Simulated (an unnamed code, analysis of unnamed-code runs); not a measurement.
# Al-H pair in alpha-quartz: local vibrational mode, r2SCAN

Aim: the local vibrational mode of the Al-H pair in alpha-quartz, to be set beside the measurement. Set-up: r2SCAN, 72-site cell, r2SCAN lattice, 500 eV, k: the single point 1/4 1/4 1/4, anharmonic cut along the mode. The model is a cell of 72 host atoms with Al put on another atom's site and H put in between. The frequencies come from force constants among the defect atom and its neighbours, with the masses of the isotopes named. A meta-GGA costs about twice a GGA and mends lattice constants and part of the gap.

What was measured. O-H stretch, 1H: 3378 cm⁻¹ at 300 K, by diffuse reflectance FTIR (“Structural evolution of water and hydroxyl groups during thermal, mechanical and chemical treatment of high purity natural quartz”, 2020, pmc:9055915). O-H stretch, 1H: 3313 cm⁻¹ at 300 K, by diffuse reflectance FTIR (“Structural evolution of water and hydroxyl groups during thermal, mechanical and chemical treatment of high purity natural quartz”, 2020, pmc:9055915). The calculation is set beside it at the end.

Program: the unnamed code. Level of theory: plane-wave PAW DFT, r2SCAN; relaxation of all atoms of a defect supercell. Results are calculated unless marked as measured.

### Step 1. Set-up

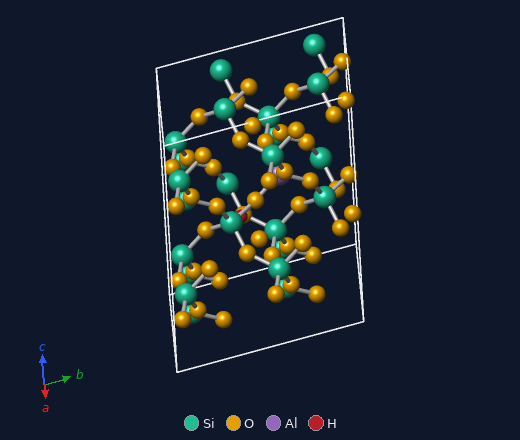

The starting structure, seen slightly off an axis (silicon teal, oxygen orange, aluminium purple, hydrogen red). Bonds to atoms that aren't drawn are left out.

The cell holds 73 atoms: 23 Si, 48 O, 1 Al and 1 H. Its edges and angles: a = 9.844 Å, b = 9.844 Å, c = 10.830 Å, α = 90.0°, β = 90.0°, γ = 120.0°. It derives from SiO2 (space group P3_221). Nearest the centre at fractional (0.218, 0.159, 0.413): O4 at 0.31 Å, H73 at 1.30 Å, Al12 at 1.31 Å, Si1 at 1.87 Å, O9 at 2.38 Å, O16 at 2.39 Å, O15 at 2.40 Å, O27 at 2.74 Å.

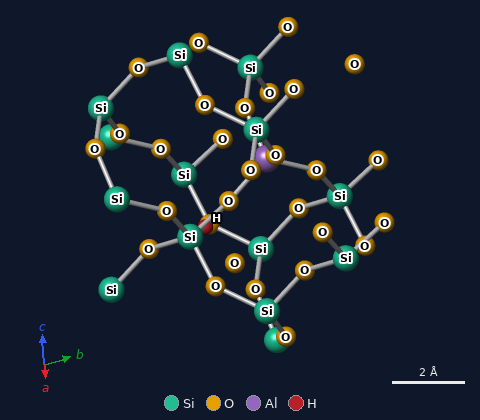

The atoms within 5 Å of the centre. Bonds to atoms that aren't drawn are left out.

The host's primitive cell comes from a first run (plane-wave PAW DFT, r2SCAN; relaxation of the host's cell and atoms): vectors of 4.922, 4.922 and 5.415 Å. That is 12.62 Å³ an atom, 0.4 % over the diffraction cell's volume. The supercell is built on it.

### Step 2. Relaxation, charge 0

Every later number rests on the structure around the defect, so the atoms are relaxed at the host's lattice first.

Input file relax/input.yaml:

```yaml
relax:
  f_tol: 0.01
  max_steps: 80
  random_displacement: { amplitude: 0.02, seed: 373 }
crystal:
  lattice:
    - [9.84405368, 0.0, 0.0]
    - [-4.92202684, 8.52520056, 0.0]
    - [0.0, 0.0, 10.8302851]
  atoms:
    - { symbol: Si, position: [0.234489878, 0.0, 0.333333333] }
    - { symbol: Si, position: [0.0, 0.234489878, 0.166666667] }
    - { symbol: Si, position: [0.265510122, 0.265510122, 0.0] }
    - { symbol: O, position: [0.206642365, 0.134490596, 0.392307363] }
    - { symbol: O, position: [0.365509404, 0.072151769, 0.225640697] }
    - { symbol: O, position: [0.427848231, 0.293357635, 0.05897403] }
    - { symbol: O, position: [0.134490596, 0.206642365, 0.107692637] }
    - { symbol: O, position: [0.072151769, 0.365509404, 0.274359303] }
    - { symbol: O, position: [0.293357635, 0.427848231, 0.44102597] }
    - { symbol: Si, position: [0.234489878, 0.0, 0.833333333] }
    - { symbol: Si, position: [0.0, 0.234489878, 0.666666667] }
    - { symbol: Al, position: [0.265510122, 0.265510122, 0.5] }
    - { symbol: O, position: [0.206642365, 0.134490596, 0.892307363] }
    - { symbol: O, position: [0.365509404, 0.072151769, 0.725640697] }
    - { symbol: O, position: [0.427848231, 0.293357635, 0.55897403] }
    - { symbol: O, position: [0.134490596, 0.206642365, 0.607692637] }
    - { symbol: O, position: [0.072151769, 0.365509404, 0.774359303] }
    - { symbol: O, position: [0.293357635, 0.427848231, 0.94102597] }
    - { symbol: Si, position: [0.234489878, 0.5, 0.333333333] }
    - { symbol: Si, position: [0.0, 0.734489878, 0.166666667] }
    - { symbol: Si, position: [0.265510122, 0.765510122, 0.0] }
    - { symbol: O, position: [0.206642365, 0.634490596, 0.392307363] }
    - { symbol: O, position: [0.365509404, 0.572151769, 0.225640697] }
    - { symbol: O, position: [0.427848231, 0.793357635, 0.05897403] }
    - { symbol: O, position: [0.134490596, 0.706642365, 0.107692637] }
    - { symbol: O, position: [0.072151769, 0.865509404, 0.274359303] }
    - { symbol: O, position: [0.293357635, 0.927848231, 0.44102597] }
    - { symbol: Si, position: [0.234489878, 0.5, 0.833333333] }
    - { symbol: Si, position: [0.0, 0.734489878, 0.666666667] }
    - { symbol: Si, position: [0.265510122, 0.765510122, 0.5] }
    - { symbol: O, position: [0.206642365, 0.634490596, 0.892307363] }
    - { symbol: O, position: [0.365509404, 0.572151769, 0.725640697] }
    - { symbol: O, position: [0.427848231, 0.793357635, 0.55897403] }
    - { symbol: O, position: [0.134490596, 0.706642365, 0.607692637] }
    - { symbol: O, position: [0.072151769, 0.865509404, 0.774359303] }
    - { symbol: O, position: [0.293357635, 0.927848231, 0.94102597] }
    - { symbol: Si, position: [0.734489878, 0.0, 0.333333333] }
    - { symbol: Si, position: [0.5, 0.234489878, 0.166666667] }
    - { symbol: Si, position: [0.765510122, 0.265510122, 0.0] }
    - { symbol: O, position: [0.706642365, 0.134490596, 0.392307363] }
    - { symbol: O, position: [0.865509404, 0.072151769, 0.225640697] }
    - { symbol: O, position: [0.927848231, 0.293357635, 0.05897403] }
    - { symbol: O, position: [0.634490596, 0.206642365, 0.107692637] }
    - { symbol: O, position: [0.572151769, 0.365509404, 0.274359303] }
    - { symbol: O, position: [0.793357635, 0.427848231, 0.44102597] }
    - { symbol: Si, position: [0.734489878, 0.0, 0.833333333] }
    - { symbol: Si, position: [0.5, 0.234489878, 0.666666667] }
    - { symbol: Si, position: [0.765510122, 0.265510122, 0.5] }
    - { symbol: O, position: [0.706642365, 0.134490596, 0.892307363] }
    - { symbol: O, position: [0.865509404, 0.072151769, 0.725640697] }
    - { symbol: O, position: [0.927848231, 0.293357635, 0.55897403] }
    - { symbol: O, position: [0.634490596, 0.206642365, 0.607692637] }
    - { symbol: O, position: [0.572151769, 0.365509404, 0.774359303] }
    - { symbol: O, position: [0.793357635, 0.427848231, 0.94102597] }
    - { symbol: Si, position: [0.734489878, 0.5, 0.333333333] }
    - { symbol: Si, position: [0.5, 0.734489878, 0.166666667] }
    - { symbol: Si, position: [0.765510122, 0.765510122, 0.0] }
    - { symbol: O, position: [0.706642365, 0.634490596, 0.392307363] }
    - { symbol: O, position: [0.865509404, 0.572151769, 0.225640697] }
    - { symbol: O, position: [0.927848231, 0.793357635, 0.05897403] }
    - { symbol: O, position: [0.634490596, 0.706642365, 0.107692637] }
    - { symbol: O, position: [0.572151769, 0.865509404, 0.274359303] }
    - { symbol: O, position: [0.793357635, 0.927848231, 0.44102597] }
    - { symbol: Si, position: [0.734489878, 0.5, 0.833333333] }
    - { symbol: Si, position: [0.5, 0.734489878, 0.666666667] }
    - { symbol: Si, position: [0.765510122, 0.765510122, 0.5] }
    - { symbol: O, position: [0.706642365, 0.634490596, 0.892307363] }
    - { symbol: O, position: [0.865509404, 0.572151769, 0.725640697] }
    - { symbol: O, position: [0.927848231, 0.793357635, 0.55897403] }
    - { symbol: O, position: [0.634490596, 0.706642365, 0.607692637] }
    - { symbol: O, position: [0.572151769, 0.865509404, 0.774359303] }
    - { symbol: O, position: [0.793357635, 0.927848231, 0.94102597] }
    - { symbol: H, position: [0.170942, 0.053162, 0.326978] }
basis:
  ecutwfc: 500
  xc_grid: 2
hamiltonian:
  xc: r2scan
kpoints:
  mp_grid: { grid: [1, 1, 1], shift: [0.25, 0.25, 0.25] }
scf:
  occupations: { method: fermi_dirac, width: 0.01 }
  max_iter: 120
output:
  forces: true
checkpoint:
  write: "../relax.run"
  compress: false
  write_wavefunctions: true
  write_every: 100000
```

Command:

```bash
dft run input.yaml --threads 4 --pin off --max-ram 7536MiB --backend cpu --events-out ev --progress --plain --runs-dir out
```

Numbers of over 12 decimals in the logs are rounded to 6 here.

Output:

```text
[... repeated set-up lines and file paths are left out, and long positions are rounded to six places ...]
Engine: dft, aarch64-unknown-linux-gnu
Pseudopotentials: kind: paw
Pseudopotential: Si, paw, valence charge 4, recommended cutoff 500 eV (meta_gga), Si.paw
Pseudopotential: O, paw, valence charge 6, recommended cutoff 500 eV (meta_gga), O.paw
Pseudopotential: Al, paw, valence charge 3, recommended cutoff 500 eV (meta_gga), Al.paw
Pseudopotential: H, paw, valence charge 1, recommended cutoff 500 eV (meta_gga), H.paw
Functional definition: r2SCAN
  parameter k0 = 0.174
  parameter k1 = 0.065
  parameter a1 = 4.9479
  exchange = r2scan_x(k0 = k0, k1 = k1, a1 = a1)
  correlation = r2scan_c
Crystal: 73 atoms, lattice volume = 908.905 Å³
Basis set: ecut = 500 eV, 23025 PW (Γ), exchange–correlation on 144×144×160 points (8 copies of the dense FFT grid, shifted against one another)
Bands: 265, of which v1, the nominal top of the filled ones, is band 192 counted from 1 (191 counted from 0)
Symmetry: 1 space group operations
k-points: 1
Non-local potential: Si, projectors of the file, l = 0: 2, l = 1: 2, l = 2: 2
Non-local potential: O, projectors of the file, l = 0: 2, l = 1: 2, l = 2: 1
Non-local potential: Al, projectors of the file, l = 0: 2, l = 1: 2, l = 2: 1
Non-local potential: H, projectors of the file, l = 0: 2, l = 1: 1
PAW form: soft (Blöchl's): semilocal exchange-correlation on the pseudo side does not see the compensation charge
PAW frozen core: Si, regenerated for the run's functional (the file was generated under x = pbe(κ = 0.804, μ = 0.219515), c = pbe(β = 0.066725))
PAW frozen core: O, regenerated for the run's functional (the file was generated under x = pbe(κ = 0.804, μ = 0.219515), c = pbe(β = 0.066725))
PAW frozen core: Al, regenerated for the run's functional (the file was generated under x = pbe(κ = 0.804, μ = 0.219515), c = pbe(β = 0.066725))
PAW one-centre angular grid: Si, 302 points (default); XC on 160 Gauss nodes
PAW one-centre angular grid: O, 302 points (default); XC on 160 Gauss nodes
PAW one-centre angular grid: Al, 302 points (default); XC on 160 Gauss nodes
PAW one-centre angular grid: H, 302 points (default); XC on 160 Gauss nodes
Initial density: superposition of atomic densities (neutral atoms: chi_scale 0, normalization atom), corrected by the library's trained network
Initial wavefunctions: pseudopotential atomic-orbital guess
Functional: x = r2scan, c = r2scan; τ floored in thin density (d = 2e-4 eV/Å³)
SCF iter   1: F=—  HF=-42626.789130 eV  |F-HF|=—  |Δ(HF+E_count)|=         —  Δρ=1.02e-2  dr2=1.10e0  dr2_τ=6.42e0  ethr=1.77e-3  ⟨swp⟩=6.0  Hψ=1187  notcnv=0  defer=35
preconditioner: auto → Resta (q_TF=auto, 2.363 Å⁻¹)  ε∞=2.8  [insulator: Δε(μ)=5.280 eV  Ē_g=18.135 eV  σ=0.010 eV  W_gap=1.00  n_scr=212 (ndim 8)  ℏωp=24.1 eV  f_vac=0.112  D(μ)=0.00/eV (n_scr^D=0)  ε∞_Penn≈2.8]
SCF iter   2: F=—  HF=-42628.557146 eV  |F-HF|=—  |Δ(HF+E_count)|=    1.77e0  Δρ=5.73e-3  dr2=2.51e-1  dr2_τ=1.72e-2  ethr=2.88e-4  ⟨swp⟩=3.0  Hψ=507  notcnv=0  defer=68
SCF iter   3: F=—  HF=-42628.492899 eV  |F-HF|=—  |Δ(HF+E_count)|=   6.42e-2  Δρ=1.45e-3  dr2=2.10e-2  dr2_τ=2.91e-3  ethr=6.53e-5  ⟨swp⟩=3.0  Hψ=399  notcnv=0  defer=68
SCF iter   4: F=—  HF=-42628.488621 eV  |F-HF|=—  |Δ(HF+E_count)|=   4.28e-3  Δρ=5.35e-4  dr2=1.92e-3  dr2_τ=3.14e-4  ethr=5.48e-6  ⟨swp⟩=3.0  Hψ=507  notcnv=0  defer=68
SCF iter   5: F=—  HF=-42628.489359 eV  |F-HF|=—  |Δ(HF+E_count)|=   7.38e-4  Δρ=1.81e-4  dr2=2.82e-4  dr2_τ=3.32e-5  ethr=4.99e-7  ⟨swp⟩=3.0  Hψ=395  notcnv=0  defer=68
SCF iter   6: F=—  HF=-42628.489401 eV  |F-HF|=—  |Δ(HF+E_count)|=   4.23e-5  Δρ=6.55e-5  dr2=3.19e-5  dr2_τ=4.95e-6  ethr=7.33e-8  ⟨swp⟩=2.0  Hψ=388  notcnv=0  defer=68
SCF iter   7: F=—  HF=-42628.489405 eV  |F-HF|=—  |Δ(HF+E_count)|=   4.04e-6  Δρ=1.85e-5  dr2=2.66e-6  dr2_τ=3.18e-7  ethr=8.31e-9  ⟨swp⟩=2.0  Hψ=389  notcnv=0  defer=68
SCF iter   8: F=-42628.489406 eV  HF=-42628.489407 eV  |F-HF|=1.06e-7  |Δ(HF+E_count)|=   1.30e-6  Δρ=7.38e-6  dr2=3.70e-7  dr2_τ=5.43e-8  ethr=6.51e-10  ⟨swp⟩=4.0  Hψ=789  notcnv=0
SCF 1 converged in 8 iterations: F = -42628.489406 eV  dr2 = 3.70e-7
  greatest PAW one-centre occupation: 0.884 electrons in one spin orbital (limit 2), on the O atom at site 3 (counted from 0), in its partial waves of l = 0
relax step   1: F+E_penalty+E_count = -42628.48940647 eV  Δ(F+E_penalty+E_count) = +0.000e0 eV  max|allowed force component| = 2.884e1 eV/Å  Δτ_max = 0.0000 Å  (8 SCF iters, dr2 threshold 2.50e-6 eV, accepted)
[...]
relax step   2: F+E_penalty+E_count = -42633.68008790 eV  Δ(F+E_penalty+E_count) = -5.191e0 eV  max|allowed force component| = 1.429e1 eV/Å  Δτ_max = 0.1430 Å  (6 SCF iters, dr2 threshold 1.00e-4 eV, accepted)
relax step   3: F+E_penalty+E_count = -42636.99136740 eV  Δ(F+E_penalty+E_count) = -3.311e0 eV  max|allowed force component| = 6.785e0 eV/Å  Δτ_max = 0.1994 Å  (6 SCF iters, dr2 threshold 1.00e-4 eV, accepted)
relax step   4: F+E_penalty+E_count = -42638.33653548 eV  Δ(F+E_penalty+E_count) = -1.345e0 eV  max|allowed force component| = 2.720e0 eV/Å  Δτ_max = 0.1948 Å  (5 SCF iters, dr2 threshold 1.00e-4 eV, accepted)
[...]
relax step   9: F+E_penalty+E_count = -42639.54718274 eV  Δ(F+E_penalty+E_count) = -2.715e-2 eV  max|allowed force component| = 2.221e-1 eV/Å  Δτ_max = 0.2000 Å  (5 SCF iters, dr2 threshold 4.78e-5 eV, accepted)
relax step  10: F+E_penalty+E_count = -42639.55626954 eV  Δ(F+E_penalty+E_count) = -9.087e-3 eV  max|allowed force component| = 1.455e-1 eV/Å  Δτ_max = 0.1277 Å  (6 SCF iters, dr2 threshold 1.32e-5 eV, accepted)
relax step  11: F+E_penalty+E_count = -42639.56146143 eV  Δ(F+E_penalty+E_count) = -5.192e-3 eV  max|allowed force component| = 3.590e-1 eV/Å  Δτ_max = 0.1001 Å  (6 SCF iters, dr2 threshold 5.83e-6 eV, accepted)
relax step  12: F+E_penalty+E_count = -42639.56664612 eV  Δ(F+E_penalty+E_count) = -5.185e-3 eV  max|allowed force component| = 4.529e-1 eV/Å  Δτ_max = 0.0874 Å  (4 SCF iters, dr2 threshold 5.53e-5 eV, accepted)
relax step  13: F+E_penalty+E_count = -42639.57391123 eV  Δ(F+E_penalty+E_count) = -7.265e-3 eV  max|allowed force component| = 4.290e-1 eV/Å  Δτ_max = 0.0941 Å  (5 SCF iters, dr2 threshold 1.00e-4 eV, accepted)
relax step  14: F+E_penalty+E_count = -42639.57631094 eV  Δ(F+E_penalty+E_count) = -2.400e-3 eV  max|allowed force component| = 2.502e-1 eV/Å  Δτ_max = 0.2000 Å  (6 SCF iters, dr2 threshold 1.00e-4 eV, accepted)
relax step  15: F+E_penalty+E_count = -42639.59273022 eV  Δ(F+E_penalty+E_count) = -1.642e-2 eV  max|allowed force component| = 1.055e-1 eV/Å  Δτ_max = 0.0667 Å  (6 SCF iters, dr2 threshold 2.13e-5 eV, accepted)
relax step  16: F+E_penalty+E_count = -42639.59459290 eV  Δ(F+E_penalty+E_count) = -1.863e-3 eV  max|allowed force component| = 3.798e-2 eV/Å  Δτ_max = 0.0181 Å  (6 SCF iters, dr2 threshold 1.98e-6 eV, accepted)
relax step  17: F+E_penalty+E_count = -42639.59482292 eV  Δ(F+E_penalty+E_count) = -2.300e-4 eV  max|allowed force component| = 1.185e-2 eV/Å  Δτ_max = 0.0034 Å  (6 SCF iters, dr2 threshold 1.87e-7 eV, accepted)
[...]
relax step  18: F+E_penalty+E_count = -42639.59485289 eV  Δ(F+E_penalty+E_count) = -2.997e-5 eV  max|allowed force component| = 5.800e-3 eV/Å  Δτ_max = 0.0014 Å  (5 SCF iters, accepted)
NSCF: frozen V_eff on 1 k-points
the band table was solved once a step of the walk had ended and its energy, with any forces and stress, was formed, with the checks that follow a solve (1247 applications of the Hamiltonian). They found nothing against the state; [...]
iter 1 solved again at ethr=8.07e-12 eV; its pass at ethr=3.10e-3 eV (dr2=3.10e-8 eV) is discarded
SCF iter   1: F=—  HF=-42639.594853 eV  |F-HF|=—  |Δ(HF+E_count)|=         —  Δρ=2.05e-6  dr2=3.09e-8  dr2_τ=5.40e-9  ethr=8.07e-12  ⟨swp⟩=1.0  Hψ=736  notcnv=0
SCF iter   2: F=-42639.594853 eV  HF=-42639.594853 eV  |F-HF|=1.23e-9  |Δ(HF+E_count)|=   5.54e-9  Δρ=6.90e-7  dr2=4.56e-9  dr2_τ=5.07e-10  ethr=8.06e-12  ⟨swp⟩=3.0  Hψ=653  notcnv=0
SCF 19 converged in 2 iterations: F = -42639.594853 eV  dr2 = 4.56e-9
NSCF: frozen V_eff on 1 k-points
the band table was solved once a step of the walk had ended and its energy, with any forces and stress, was formed, with the checks that follow a solve (901 applications of the Hamiltonian). They found nothing against the state; [...]
SCF converged after 2 iterations
Free energy (F): -42639.594853 eV
Harris-Foulkes:  -42639.594853 eV  (|F-HF|=1.23e-9)
Internal energy: -42639.594853 eV  (E = F + TS)
E sigma→0 (E₀):  -42639.594853 eV
Fermi energy:    5.829249 eV
--- Per-component energies (eV) ---
  E_band       = -1920.990710
  E_kinetic    = 9716.889686
  E_local      = -23556.428007  (includes V_loc(G=0)·N_el)
  E_nonlocal   = 2820.733469
  E_hartree    = 8479.915717
  E_xc         = -4798.333787
  E_vxc        = -6352.042135  (∫ρ·V_xc dr)
  E_paw        = -20158.398593  (= ΣΔE_a)
  E_vpaw       = -1909.013233  (= ΣTr[D̂ρ^β])
  E_aug_tail   = 0.050319  (compensation charges beyond the density's cutoff)
  E_vtau       = 398.987841  (kinetic-family band-sum trace: ∫τ·v_τ [+ j·A + Jᵃ·Aᵃ] dr)
  E_ewald      = -15140.672426
  E_core_change = -3.351231  (= ΣΔE_core)
  E_smearing   = -0.000000  (= −TS)
  E_closure    = 0.000000  (closes the sum)
  Σ components = -42639.594853   (vs F -42639.594853, Δ=0.00e0)
--- Forces (eV/Å), atoms counted from 1 ---
  atom   1  Si    -0.00330521    -0.00135832     0.00397135
  atom   2  Si    -0.00156593    -0.00117701     0.00249635
  [... 1 atom left out ...]
  atom   4  O      0.00580035     0.00315667     0.00071016
  atom   5  O      0.00268456     0.00320835    -0.00055559
  [... 3 atoms left out ...]
  atom   9  O     -0.00019584     0.00085004     0.00082450
  [... 2 atoms left out ...]
  atom  12  Al    -0.00017710    -0.00111411    -0.00288295
  [... 2 atoms left out ...]
  atom  15  O     -0.00095603     0.00030320    -0.00215174
  atom  16  O     -0.00351331    -0.00030616     0.00300471
  [... 9 atoms left out ...]
  atom  26  O     -0.00019363     0.00128707     0.00093363
  atom  27  O     -0.00279748     0.00294305    -0.00268543
  [... 45 atoms left out ...]
  atom  73  H     -0.00158778    -0.00208713    -0.00005449
  max |Σ_I F_I| component: 3.48e-3 eV/Å
--- Band table (eV) ---
  k-point 0: bands = ["-18.8404", "-18.1608", "-18.0195", "-17.9979", [... 257 left out ...] "14.9423", "15.0133", "15.0700", "15.1187"]
--- Relaxed structure (18 steps of the walk, 18 accepted, 0 SCFs on fresh bases) ---
  F+E_penalty+E_count = -42639.59485289 eV   max|allowed force component| = 5.800e-3 eV/Å
  atoms:
    - { symbol: Si, position: [0.226935, -0.011346, 0.330622] }
    - { symbol: Si, position: [0.000583, 0.239580, 0.163066] }
    [... 1 atom left out ...]
    - { symbol: O, position: [0.170822, 0.108923, 0.394830] }
    - { symbol: O, position: [0.358819, 0.081082, 0.229264] }
    [... 3 atoms left out ...]
    - { symbol: O, position: [0.300005, 0.438447, 0.433487] }
    [... 2 atoms left out ...]
    - { symbol: Al, position: [0.275059, 0.276135, 0.508323] }
    [... 2 atoms left out ...]
    - { symbol: O, position: [0.444023, 0.278836, 0.545708] }
    - { symbol: O, position: [0.137797, 0.205388, 0.623165] }
    [... 9 atoms left out ...]
    - { symbol: O, position: [0.067858, 0.854288, 0.270503] }
    - { symbol: O, position: [0.291018, 0.927945, 0.440858] }
    [... 45 atoms left out ...]
    - { symbol: H, position: [0.057290, 0.055158, 0.408600] }
```

Elapsed: 5.1 min, on 4 threads of Arm Neoverse V2, shared host; peak memory 2.1 GiB.

Relaxation path:

| step | energy less that of the first step (eV) | largest force component (eV/Å) |
| --- | --- | --- |
| 1 | 0.0000 | 28.8450 |
| 2 | -5.1907 | 14.2869 |
| 3 | -8.5020 | 6.7848 |
| 4 | -9.8471 | 2.7201 |
| 5 | -10.3615 | 1.5683 |
| 6 | -10.7578 | 1.0122 |
| 7 | -10.9632 | 0.8191 |
| 8 | -11.0306 | 0.4231 |
| 9 | -11.0578 | 0.2221 |
| 10 | -11.0669 | 0.1455 |
| 11 | -11.0721 | 0.3590 |
| 12 | -11.0772 | 0.4529 |
| 13 | -11.0845 | 0.4290 |
| 14 | -11.0869 | 0.2502 |
| 15 | -11.1033 | 0.1055 |
| 16 | -11.1052 | 0.0380 |
| 17 | -11.1054 | 0.0119 |
| 18 | -11.1054 | 0.0058 |

The atoms that moved most (Å, from the sites as typed, ahead of the random displacement, the mean shift of all atoms taken out):

```csv
atom,dx,dy,dz,length
H73,-1.126,0.018,0.884,1.432
O4,-0.225,-0.217,0.027,0.314
O15,0.233,-0.123,-0.144,0.300
O63,0.208,0.039,-0.087,0.229
O52,0.165,-0.042,0.091,0.193
O16,0.041,-0.010,0.167,0.173
O31,0.084,0.099,-0.050,0.139
O5,-0.108,0.077,0.039,0.138
```

The atoms nearest to the centre after the run:

| atom | distance (Å) |
| --- | --- |
| O4 | 0.521 |
| H73 | 1.391 |
| Al12 | 1.432 |
| Si1 | 1.943 |
| O15 | 2.401 |
| O9 | 2.457 |
| O16 | 2.519 |
| O27 | 2.724 |
| O5 | 2.749 |

Neighbours of the added atoms: H73: O4 0.98, O63 2.07, Si1 2.24 Å.

This step gave:

```
free energy : -42639.5949 eV
```

The relaxation ends 152 meV an atom lower than the displaced start, with a largest force component of 0.0058 eV/Å.

(Part 1 of 2 ends here.)

[Logs are printed without paths, hosts, clocks, repeated set-up lines and the standing remarks that a program may print on its own settings, such as how far it seeks lower states.]

[Hosts, paths, dates, database ids (printed as entryN), source tags and the programs' standing remarks are cut or masked in the printed files.]

[For some hosts the program warned that the k-mesh of the response run may be too coarse for force constants and the static dielectric constant; such warnings are not shown here.]
